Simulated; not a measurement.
# SiAg: a trial structure relaxed, part 2 of 3

Aim: relax a trial structure of SiAg and see where it ends.

DFT PBE+D3(BJ), scalar-relativistic, plane waves, PAW. The steps go on from the part before.

## Step 4: Full relaxation

The end of the coarse run is made exact in the group found at a tolerance of 0.06 Å and reduced to its primitive cell, now 2 atoms.

Contents of input.yaml:

```yaml
crystal:
  lattice:
    - [2.8483747488, 0.0, 0.0]
    - [0.0, 2.8483747488, 0.0]
    - [0.0, 0.0, 3.9624063933]
  atoms:
    - { symbol: Si, position: [0.5, 0.5, 0.5] }
    - { symbol: Ag, position: [0.0, 0.0, 0.0] }
basis:
  ecutwfc: 420
kpoints:
  mp_grid: { grid: [20, 20, 14] }
hamiltonian:
  xc: pbe
  dispersion: d3bj
scf:
  occupations: { method: gaussian, width: 0.1 }
output:
  forces: true
  stress: true
  eigenvalues: true
  write_density: true
  write_potential: true
  elf: true
  volumetric_format: npy
relax:
  adjacent_minimum: "off"
  f_tol: 0.01
  max_steps: 80
  cell: { stress_tol: 0.05 }
```

On the command line:

```
$ dft run input.yaml --threads 1 --pin off --max-ram 2560MiB --backend cpu --events-out ev --progress --plain --runs-dir out
```

Log:

```text
Warning: RAYON_NUM_THREADS=1 ignored (pool sized by the plan → 1); use --threads N
Engine: dft, x86_64-unknown-linux-gnu
Pseudopotentials: kind: paw
Pseudopotential: Si, paw, valence charge 4, recommended cutoff 420 eV (normal), Si.paw
Pseudopotential: Ag, paw, valence charge 19, recommended cutoff 420 eV (normal), Ag.paw
Functional definition: PBE
  parameter kappa = 0.804
  parameter beta = 0.06672455060314922
  exchange = pbe_x(kappa = kappa, mu = beta*pi^2/3)
  correlation = pbe_c(beta = beta)
Crystal: 2 atoms, lattice volume = 32.148 Å³
Basis set: ecut = 420 eV, 641 PW (Γ), exchange–correlation on 40×40×54 points (8 copies of the dense FFT grid, shifted against one another)
Bands: 16, of which v1, the nominal top of the filled ones, is band 12 counted from 1 (11 counted from 0)
Symmetry: 16 space group operations
Space group: P4/mmm (ITA 123), of the structure as read, at distance tolerance 3.2e-5 Å
k-points: 528 of 5600
Non-local potential: Si, projectors of the file, l = 0: 2, l = 1: 2, l = 2: 2
Non-local potential: Ag, projectors of the file, l = 0: 3, l = 1: 2, l = 2: 2, l = 3: 1
PAW form: soft (Blöchl's): semilocal exchange-correlation on the pseudo side does not see the compensation charge
PAW one-centre angular grid: Si, 110 points (default); XC on 64 Gauss nodes
PAW one-centre angular grid: Ag, 590 points (default); XC on 64 Gauss nodes
Initial density: superposition of atomic densities (neutral atoms: chi_scale 0, normalization atom), corrected by the library's trained network
Initial wavefunctions: pseudopotential atomic-orbital guess
Functional: x = pbe(κ = 0.804, μ = 0.2195149727645171), c = pbe(β = 0.06672455060314922)
SCF iter   1: F=—  HF=-8226.582548 eV  |F-HF|=—  |Δ(HF+E_count)|=         —  Δρ=2.15e-3  dr2=1.25e-3  ethr=1.77e-3  ⟨swp⟩=4.8  Hψ=40676  notcnv=0
preconditioner: auto → none  [metal: Δε(μ)=0.018 eV  Ē_g=10.610 eV  σ=0.100 eV  W_gap=0.10  n_scr=6 (ndim 8)  ℏωp=25.4 eV  f_vac=0.000  D(μ)=0.67/eV (n_scr^D=2)  sad-step TF]
SCF iter   2: F=—  HF=-8226.583019 eV  |F-HF|=—  |Δ(HF+E_count)|=   4.72e-4  Δρ=1.23e-3  dr2=5.44e-4  ethr=5.42e-6  ⟨swp⟩=2.2  Hψ=15938  notcnv=0
SCF iter   3: F=—  HF=-8226.582940 eV  |F-HF|=—  |Δ(HF+E_count)|=   7.93e-5  Δρ=2.75e-4  dr2=2.35e-5  ethr=2.36e-6  ⟨swp⟩=2.3  Hψ=11941  notcnv=0
SCF iter   4: F=—  HF=-8226.582936 eV  |F-HF|=—  |Δ(HF+E_count)|=   3.50e-6  Δρ=8.45e-5  dr2=1.24e-6  ethr=1.02e-7  ⟨swp⟩=2.3  Hψ=13428  notcnv=0
iter 5 did not close the SCF: its close was put off for the readings that it lacked (scf_convergence_deferred on its scf_iter line)
SCF iter   5: F=-8226.582936 eV  HF=-8226.582936 eV  |F-HF|=5.49e-9  |Δ(HF+E_count)|=   3.26e-7  Δρ=1.57e-5  dr2=3.62e-8  ethr=5.39e-9  ⟨swp⟩=2.3  Hψ=13799  notcnv=0
SCF iter   6: F=-8226.582936 eV  HF=-8226.582936 eV  |F-HF|=1.66e-9  |Δ(HF+E_count)|=   9.15e-9  Δρ=4.06e-6  dr2=3.14e-9  ethr=1.58e-10  ⟨swp⟩=6.1  Hψ=45958  notcnv=0
SCF 1 converged in 6 iterations: F = -8226.582936 eV  dr2 = 3.14e-9
relax step   1: F+E_penalty+E_count = -8226.58293597 eV  Δ(F+E_penalty+E_count) = +0.000e0 eV  max|allowed force component| = 2.527e-30 eV/Å  Δτ_max = 0.0000 Å  P = -0.117 GPa  Ω = 32.148 Å³  (6 SCF iters, dr2 threshold 1.00e-7 eV, accepted)
Crystal: 2 atoms, lattice volume = 32.074 Å³
Basis set: ecut = 420 eV, 633 PW (Γ), exchange–correlation on 40×40×54 points (8 copies of the dense FFT grid, shifted against one another)
Initial density: handed on by an earlier stage of this run
Initial wavefunctions: those handed on with the density
iter 1 solved again at ethr=1.58e-6 eV; its pass at ethr=3.10e-3 eV (dr2=3.63e-4 eV) is discarded
SCF iter   1: F=—  HF=-8226.591210 eV  |F-HF|=—  |Δ(HF+E_count)|=         —  Δρ=1.27e-3  dr2=3.59e-4  ethr=1.58e-6  ⟨swp⟩=2.2  Hψ=56215  notcnv=0
preconditioner: auto → none  [metal: Δε(μ)=0.008 eV  Ē_g=10.624 eV  σ=0.100 eV  W_gap=0.05  n_scr=6 (ndim 8)  ℏωp=25.4 eV  f_vac=0.000  D(μ)=0.70/eV (n_scr^D=2)]
SCF iter   2: F=—  HF=-8226.591149 eV  |F-HF|=—  |Δ(HF+E_count)|=   6.04e-5  Δρ=5.08e-4  dr2=3.41e-5  ethr=1.56e-6  ⟨swp⟩=2.7  Hψ=12666  notcnv=0
SCF iter   3: F=—  HF=-8226.591138 eV  |F-HF|=—  |Δ(HF+E_count)|=   1.13e-5  Δρ=1.61e-4  dr2=4.03e-6  ethr=1.48e-7  ⟨swp⟩=2.0  Hψ=12550  notcnv=0
iter 4 did not close the SCF: its close was put off for the readings that it lacked (scf_convergence_deferred on its scf_iter line)
SCF iter   4: F=-8226.591138 eV  HF=-8226.591138 eV  |F-HF|=1.80e-9  |Δ(HF+E_count)|=   4.11e-7  Δρ=1.87e-5  dr2=6.28e-8  ethr=1.75e-8  ⟨swp⟩=2.5  Hψ=12489  notcnv=0
iter 5 did not close the SCF: its close was put off for the readings that it lacked (scf_convergence_deferred on its scf_iter line)
SCF iter   5: F=-8226.591138 eV  HF=-8226.591138 eV  |F-HF|=2.93e-10  |Δ(HF+E_count)|=   1.47e-8  Δρ=2.81e-6  dr2=1.50e-9  ethr=2.73e-10  ⟨swp⟩=2.2  Hψ=11174  notcnv=0
SCF iter   6: F=-8226.591138 eV  HF=-8226.591138 eV  |F-HF|=7.28e-12  |Δ(HF+E_count)|=  4.78e-10  Δρ=3.69e-7  dr2=1.72e-11  ethr=6.54e-12  ⟨swp⟩=4.1  Hψ=38933  notcnv=0
SCF 2 converged in 6 iterations: F = -8226.591138 eV  dr2 = 1.72e-11
relax step   2: F+E_penalty+E_count = -8226.59113846 eV  Δ(F+E_penalty+E_count) = -8.202e-3 eV  max|allowed force component| = 1.109e-31 eV/Å  Δτ_max = 0.0000 Å  P = -0.072 GPa  Ω = 32.074 Å³  energy of the carried Pulay correction = +2.201e-5 eV  (6 SCF iters, dr2 threshold 2.00e-7 eV, accepted)
Crystal: 2 atoms, lattice volume = 31.943 Å³
Basis set: ecut = 420 eV, 649 PW (Γ), exchange–correlation on 40×40×54 points (8 copies of the dense FFT grid, shifted against one another)
iter 1 solved again at ethr=1.75e-6 eV; its pass at ethr=3.10e-3 eV (dr2=4.03e-4 eV) is discarded
SCF iter   1: F=—  HF=-8226.594204 eV  |F-HF|=—  |Δ(HF+E_count)|=         —  Δρ=1.38e-3  dr2=4.00e-4  ethr=1.75e-6  ⟨swp⟩=2.0  Hψ=56327  notcnv=0
preconditioner: auto → none  [metal: Δε(μ)=0.001 eV  Ē_g=10.649 eV  σ=0.100 eV  W_gap=0.01  n_scr=6 (ndim 8)  ℏωp=25.4 eV  f_vac=0.000  D(μ)=0.66/eV (n_scr^D=2)]
SCF iter   2: F=—  HF=-8226.594139 eV  |F-HF|=—  |Δ(HF+E_count)|=   6.52e-5  Δρ=5.71e-4  dr2=4.37e-5  ethr=1.74e-6  ⟨swp⟩=2.6  Hψ=12386  notcnv=0
SCF iter   3: F=—  HF=-8226.594115 eV  |F-HF|=—  |Δ(HF+E_count)|=   2.36e-5  Δρ=1.71e-4  dr2=4.62e-6  ethr=1.90e-7  ⟨swp⟩=1.9  Hψ=12020  notcnv=0
iter 4 did not close the SCF: its close was put off for the readings that it lacked (scf_convergence_deferred on its scf_iter line)
SCF iter   4: F=-8226.594116 eV  HF=-8226.594116 eV  |F-HF|=8.27e-9  |Δ(HF+E_count)|=   3.09e-7  Δρ=2.15e-5  dr2=8.18e-8  ethr=2.01e-8  ⟨swp⟩=2.6  Hψ=12429  notcnv=0
iter 5 did not close the SCF: its close was put off for the readings that it lacked (scf_convergence_deferred on its scf_iter line)
SCF iter   5: F=-8226.594116 eV  HF=-8226.594116 eV  |F-HF|=6.15e-10  |Δ(HF+E_count)|=   1.72e-8  Δρ=3.92e-6  dr2=2.64e-9  ethr=3.56e-10  ⟨swp⟩=2.4  Hψ=12660  notcnv=0
SCF iter   6: F=-8226.594116 eV  HF=-8226.594116 eV  |F-HF|=5.46e-12  |Δ(HF+E_count)|=  8.28e-10  Δρ=3.29e-7  dr2=1.36e-11  ethr=1.15e-11  ⟨swp⟩=4.2  Hψ=40257  notcnv=0
SCF 3 converged in 6 iterations: F = -8226.594116 eV  dr2 = 1.36e-11
relax step   3: F+E_penalty+E_count = -8226.59411579 eV  Δ(F+E_penalty+E_count) = -2.977e-3 eV  max|allowed force component| = 5.855e-32 eV/Å  Δτ_max = 0.0000 Å  P = +0.273 GPa  Ω = 31.943 Å³  energy of the carried Pulay correction = +6.259e-5 eV  (6 SCF iters, dr2 threshold 2.00e-7 eV, accepted)
Crystal: 2 atoms, lattice volume = 32.223 Å³
iter 1 solved again at ethr=2.98e-6 eV; its pass at ethr=3.10e-3 eV (dr2=6.85e-4 eV) is discarded
SCF iter   1: F=—  HF=-8226.593912 eV  |F-HF|=—  |Δ(HF+E_count)|=         —  Δρ=1.15e-3  dr2=8.04e-4  ethr=2.98e-6  ⟨swp⟩=2.7  Hψ=48058  notcnv=0
preconditioner: auto → none  [metal: Δε(μ)=0.003 eV  Ē_g=10.595 eV  σ=0.100 eV  W_gap=0.02  n_scr=6 (ndim 8)  ℏωp=25.3 eV  f_vac=0.000  D(μ)=0.67/eV (n_scr^D=2)]
SCF iter   2: F=—  HF=-8226.593714 eV  |F-HF|=—  |Δ(HF+E_count)|=   1.98e-4  Δρ=2.87e-4  dr2=3.11e-5  ethr=2.98e-6  ⟨swp⟩=2.1  Hψ=10953  notcnv=0
SCF iter   3: F=—  HF=-8226.593670 eV  |F-HF|=—  |Δ(HF+E_count)|=   4.45e-5  Δρ=8.73e-5  dr2=2.95e-6  ethr=1.35e-7  ⟨swp⟩=2.6  Hψ=13814  notcnv=0
iter 4 did not close the SCF: its close was put off for the readings that it lacked (scf_convergence_deferred on its scf_iter line)
SCF iter   4: F=-8226.593669 eV  HF=-8226.593669 eV  |F-HF|=1.11e-8  |Δ(HF+E_count)|=   8.65e-7  Δρ=1.89e-5  dr2=5.04e-8  ethr=1.28e-8  ⟨swp⟩=2.4  Hψ=12177  notcnv=0
iter 5 did not close the SCF: its close was put off for the readings that it lacked (scf_convergence_deferred on its scf_iter line)
SCF iter   5: F=-8226.593669 eV  HF=-8226.593669 eV  |F-HF|=5.98e-10  |Δ(HF+E_count)|=   3.64e-9  Δρ=3.40e-6  dr2=1.63e-9  ethr=2.19e-10  ⟨swp⟩=2.4  Hψ=14493  notcnv=0
SCF iter   6: F=-8226.593669 eV  HF=-8226.593669 eV  |F-HF|=9.09e-12  |Δ(HF+E_count)|=  8.24e-10  Δρ=3.04e-7  dr2=7.20e-12  ethr=7.09e-12  ⟨swp⟩=4.2  Hψ=38337  notcnv=0
SCF 4 converged in 6 iterations: F = -8226.593669 eV  dr2 = 7.20e-12
relax step   4: F+E_penalty+E_count = -8226.59366888 eV  Δ(F+E_penalty+E_count) = +4.469e-4 eV  max|allowed force component| = 1.972e-31 eV/Å  Δτ_max = 0.0000 Å  P = -0.663 GPa  Ω = 32.223 Å³  energy of the carried Pulay correction = -2.974e-5 eV  (6 SCF iters, dr2 threshold 2.00e-7 eV, rejected (line search))
Crystal: 2 atoms, lattice volume = 32.024 Å³
iter 1 solved again at ethr=1.64e-6 eV; its pass at ethr=3.10e-3 eV (dr2=3.78e-4 eV) is discarded
SCF iter   1: F=—  HF=-8226.594295 eV  |F-HF|=—  |Δ(HF+E_count)|=         —  Δρ=8.61e-4  dr2=4.35e-4  ethr=1.64e-6  ⟨swp⟩=2.3  Hψ=48167  notcnv=0
preconditioner: auto → none  [metal: Δε(μ)=0.014 eV  Ē_g=10.614 eV  σ=0.100 eV  W_gap=0.08  n_scr=6 (ndim 8)  ℏωp=25.4 eV  f_vac=0.000  D(μ)=0.67/eV (n_scr^D=2)]
SCF iter   2: F=—  HF=-8226.594191 eV  |F-HF|=—  |Δ(HF+E_count)|=   1.04e-4  Δρ=2.16e-4  dr2=1.71e-5  ethr=1.64e-6  ⟨swp⟩=2.1  Hψ=11036  notcnv=0
SCF iter   3: F=—  HF=-8226.594164 eV  |F-HF|=—  |Δ(HF+E_count)|=   2.69e-5  Δρ=6.66e-5  dr2=1.74e-6  ethr=7.42e-8  ⟨swp⟩=2.7  Hψ=14150  notcnv=0
SCF iter   4: F=—  HF=-8226.594161 eV  |F-HF|=—  |Δ(HF+E_count)|=   2.52e-6  Δρ=1.45e-5  dr2=2.92e-8  ethr=7.58e-9  ⟨swp⟩=2.5  Hψ=12041  notcnv=0
SCF iter   5: F=—  HF=-8226.594161 eV  |F-HF|=—  |Δ(HF+E_count)|=   1.68e-9  Δρ=2.57e-6  dr2=9.40e-10  ethr=1.27e-10  ⟨swp⟩=2.3  Hψ=14509  notcnv=0
SCF iter   6: F=-8226.594161 eV  HF=-8226.594161 eV  |F-HF|=1.82e-12  |Δ(HF+E_count)|=  4.47e-10  Δρ=2.59e-7  dr2=5.56e-12  ethr=1.00e-12  ⟨swp⟩=4.1  Hψ=38140  notcnv=0
SCF 5 converged in 6 iterations: F = -8226.594161 eV  dr2 = 5.56e-12
relax step   5: F+E_penalty+E_count = -8226.59416127 eV  Δ(F+E_penalty+E_count) = -4.548e-5 eV  max|allowed force component| = 2.465e-31 eV/Å  Δτ_max = 0.0000 Å  P = -0.004 GPa  Ω = 32.024 Å³  energy of the carried Pulay correction = +3.573e-5 eV  (6 SCF iters, accepted)
Basis set: ecut = 420 eV, 649 PW (Γ), exchange–correlation on 40×40×60 points (8 copies of the dense FFT grid, shifted against one another)
Initial wavefunctions: pseudopotential atomic-orbital guess (no wavefunctions were taken with the density)
iter 1 solved again at ethr=3.84e-8 eV; its pass at ethr=3.10e-3 eV (dr2=8.83e-6 eV) is discarded
SCF iter   1: F=—  HF=-8226.594100 eV  |F-HF|=—  |Δ(HF+E_count)|=         —  Δρ=1.10e-4  dr2=3.81e-7  ethr=3.84e-8  ⟨swp⟩=3.0  Hψ=64515  notcnv=0
preconditioner: auto → none  [metal: Δε(μ)=0.003 eV  Ē_g=10.625 eV  σ=0.100 eV  W_gap=0.02  n_scr=6 (ndim 8)  ℏωp=25.4 eV  f_vac=0.000  D(μ)=0.67/eV (n_scr^D=2)]
SCF iter   2: F=—  HF=-8226.594132 eV  |F-HF|=—  |Δ(HF+E_count)|=   3.25e-5  Δρ=5.22e-5  dr2=7.29e-8  ethr=1.66e-9  ⟨swp⟩=2.3  Hψ=13976  notcnv=0
SCF iter   3: F=—  HF=-8226.594134 eV  |F-HF|=—  |Δ(HF+E_count)|=   1.45e-6  Δρ=4.93e-6  dr2=1.48e-9  ethr=3.17e-10  ⟨swp⟩=2.3  Hψ=13495  notcnv=0
SCF iter   4: F=—  HF=-8226.594134 eV  |F-HF|=—  |Δ(HF+E_count)|=   1.21e-8  Δρ=1.52e-6  dr2=1.43e-10  ethr=6.44e-12  ⟨swp⟩=2.0  Hψ=13554  notcnv=0
iter 5 did not close the SCF: its close was put off for the readings that it lacked (scf_convergence_deferred on its scf_iter line)
SCF iter   5: F=-8226.594134 eV  HF=-8226.594134 eV  |F-HF|=3.27e-11  |Δ(HF+E_count)|=   1.06e-9  Δρ=2.98e-7  dr2=1.10e-11  ethr=1.00e-12  ⟨swp⟩=2.4  Hψ=12730  notcnv=0
SCF iter   6: F=-8226.594134 eV  HF=-8226.594134 eV  |F-HF|=1.82e-12  |Δ(HF+E_count)|=  3.64e-11  Δρ=5.09e-8  dr2=5.83e-13  ethr=1.00e-12  ⟨swp⟩=4.0  Hψ=33329  notcnv=0
SCF 6 converged in 6 iterations: F = -8226.594134 eV  dr2 = 5.83e-13
relax step   6: F+E_penalty+E_count = -8226.59413382 eV  Δ(F+E_penalty+E_count) = +2.745e-5 eV  max|allowed force component| = 2.712e-31 eV/Å  Δτ_max = 0.0000 Å  P = -0.003 GPa  Ω = 32.024 Å³  stress off target by 6.63e-3 GPa  SCF on the basis re-selected at this cell (its energy is not comparable with the rows above)  (6 SCF iters)
basis re-selected at this cell: Δ(F+E_penalty+E_count) = +2.745e-5 eV, ΔP = +0.000 GPa vs the last step (what re-selecting the basis moved, of the pressure what is left beyond the Pulay correction that the steps carried, after the strain that the cell walked since its last selection, with what the two solves' SCF thresholds leave and, on support functions, any second-order correction that the steps lacked; it is no measure of the basis error at this ecutwfc). The dense FFT grid was sized anew with the basis: this SCF ran on 20×20×30 points, the steps before it on 20×20×27, so part of this shift can come from that change (see relax.cell in the input reference). This SCF's stress stands 6.63e-3 GPa from its target on what of the cell is left free (relax.cell.stress_tol is 5.00e-2 GPa) and its largest allowed force component is 2.71e-31 eV/Å (relax.f_tol is 1.00e-2 eV/Å): within both
SCF converged after 6 iterations
Free energy (F): -8226.594134 eV
Harris-Foulkes:  -8226.594134 eV  (|F-HF|=1.82e-12)
Internal energy: -8226.590790 eV  (E = F + TS)
E sigma→0 (E₀):  -8226.592462 eV
Entropy (-TS):   -0.003344 eV (-1.672 meV/atom)
Fermi energy:    14.443013 eV
--- Per-component energies (eV) ---
  E_band       = -269.127105
  E_kinetic    = 567.089727
  E_local      = -2996.140499  (includes V_loc(G=0)·N_el)
  E_nonlocal   = 105.245279
  E_hartree    = 1374.799082
  E_xc         = -240.747060
  E_vxc        = -282.593516  (∫ρ·V_xc dr)
  E_paw        = -4413.579798  (= ΣΔE_a)
  E_vpaw       = -412.326536  (= ΣTr[D̂ρ^β])
  E_aug_tail   = 0.000304  (compensation charges beyond the density's cutoff)
  E_ewald      = -2622.261191
  E_disp       = -0.996634  (pairwise vdW)
  E_smearing   = -0.003344  (= −TS)
  E_closure    = 0.000000  (closes the sum)
  Σ components = -8226.594134   (vs F -8226.594134, Δ=0.00e0)
--- Forces (eV/Å), atoms counted from 1 ---
  atom   1  Si     0.00000000     0.00000000     0.00000000
  atom   2  Ag     0.00000000     0.00000000     0.00000000
  max |Σ_I F_I| component: 6.41e-31 eV/Å
--- Stress (GPa, compression-positive) ---
       -0.006628      -0.000000       0.000000
       -0.000000      -0.006628       0.000000
        0.000000       0.000000       0.002968
  P = ⅓ Tr σ = -0.0034 GPa (-0.034 kbar)
--- Band table (eV; the first three rows and the last of 528) ---
  k-point 0: bands = ["-78.3346", "-41.8060", "-41.7528", "-41.7528", "2.4824", "7.7519", "7.8617", "9.8387", "9.8387", "10.4145", "11.3555", "15.2610", "19.6534", "19.6534", "21.8439", "25.0117"]
  k-point 1: bands = ["-78.3346", "-41.8060", "-41.7528", "-41.7528", "2.5230", "7.7538", "7.8367", "9.8328", "9.8328", "10.4147", "11.0853", "15.6367", "19.7045", "19.7045", "21.8107", "24.9843"]
  k-point 2: bands = ["-78.3346", "-41.8061", "-41.7528", "-41.7528", "2.6427", "7.7506", "7.7593", "9.8162", "9.8162", "10.4153", "10.5004", "16.5487", "19.8533", "19.8533", "21.7199", "24.9054"]
  k-point 527: bands = ["-78.3156", "-41.8686", "-41.8686", "-41.7832", "7.3199", "7.8297", "7.8297", "9.9330", "11.1671", "11.4147", "14.3169", "14.3169", "16.0657", "16.6998", "16.6998", "17.8429"]
--- Relaxed structure (5 steps of the walk, 4 accepted, 1 SCFs on fresh bases) ---
  F+E_penalty+E_count = -8226.59413382 eV   max|allowed force component| = 2.712e-31 eV/Å   (the final SCF, on the basis selected at the relaxed cell)
  cell:  # Å, volume = 32.0242 Å³
    - [2.7913925334078353, -4.054348266918915e-33, -4.528793276877511e-33]
    - [-4.744450099585964e-33, 2.7913925334078353, -6.210916494003444e-33]
    - [-5.580049291473531e-33, -8.640076322281596e-33, 4.1099470503331945]
  atoms:
    - { symbol: Si, position: [0.49999999999999994, 0.49999999999999994, 0.49999999999999994] }
    - { symbol: Ag, position: [1.461539864159721e-35, -3.3708478357917833e-35, -1.1629139966599312e-36] }
```

Run time: 2.9 min. Hardware: 1 thread of Intel Xeon at 2.50GHz (Skylake/Cascade Lake), shared host; peak memory 0.56 GiB.

Step by step:

| step | energy from step 1 (eV/cell) | largest force component (eV/Å) | pressure (GPa) | volume (Å³) |
| --- | --- | --- | --- | --- |
| 1 | 0.0000 | 0.0000 | -0.12 | 32.15 |
| 2 | -0.0082 | 0.0000 | -0.07 | 32.07 |
| 3 | -0.0112 | 0.0000 | 0.27 | 31.94 |
| 4 | -0.0107 | 0.0000 | -0.66 | 32.22 |
| 5 | -0.0112 | 0.0000 | 0.00 | 32.02 |
| 6 | -0.0112 | 0.0000 | 0.00 | 32.02 |

Step 1 is the start. Step 6 repeats the geometry before it on a plane-wave basis chosen anew for that cell, so its energy need not be comparable with the rows above. Step 4 was tried and not accepted.

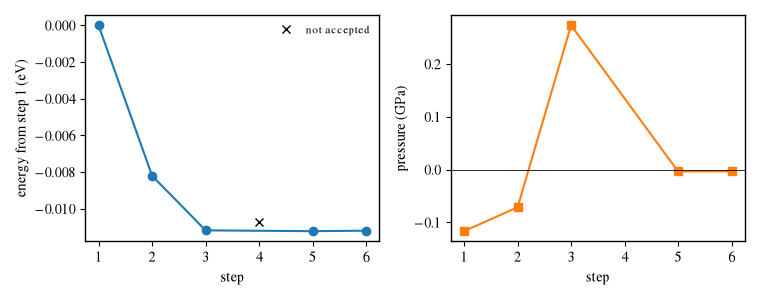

Energy and pressure along the relaxation.

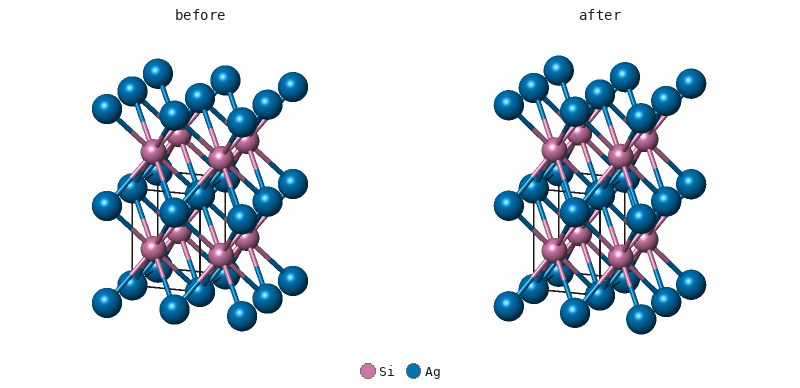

The structure before (left) and after (right) the relaxation, drawn at the same scale.

|  | before | after | change |
| --- | --- | --- | --- |
| a (Å) | 2.848 | 2.791 | -2.0 % |
| b (Å) | 2.848 | 2.791 | -2.0 % |
| c (Å) | 3.962 | 4.110 | +3.7 % |
| volume (Å³/atom) | 16.07 | 16.01 | -0.4 % |
| shortest distance (Å) | 2.825 | 2.791 | -1.2 % |
| space group (0.01 Å) | P4/mmm | P4/mmm | same |

Forces and stress were held to the start's 16 operations: a distortion of lower symmetry was not tested.

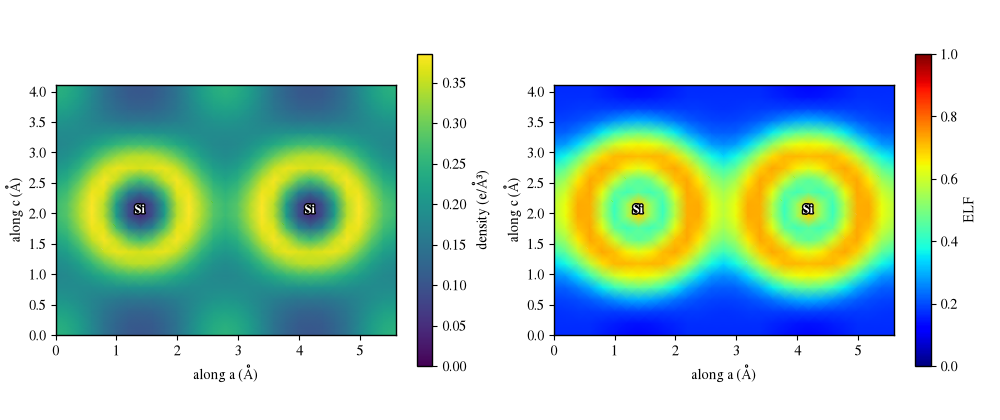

Density (left) and ELF (right) in a lattice plane of the grid's cell (edges 2.79 and 4.11 Å, at 0.500 of the third edge), which holds Si. Only atoms in the plane are labelled. Both are smooth fields of the valence electrons: close to the nuclei they are not physical.

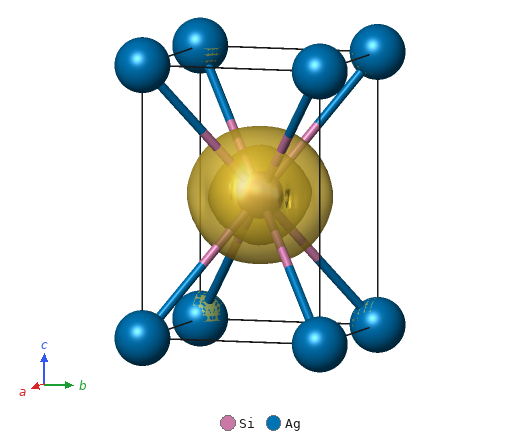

Surface of ELF = 0.67, drawn in one cell.

The highest ELF values outside the cores: 0.73 in the shell around Si, 0.8 Å from Si.

[end of part 2 of 3]
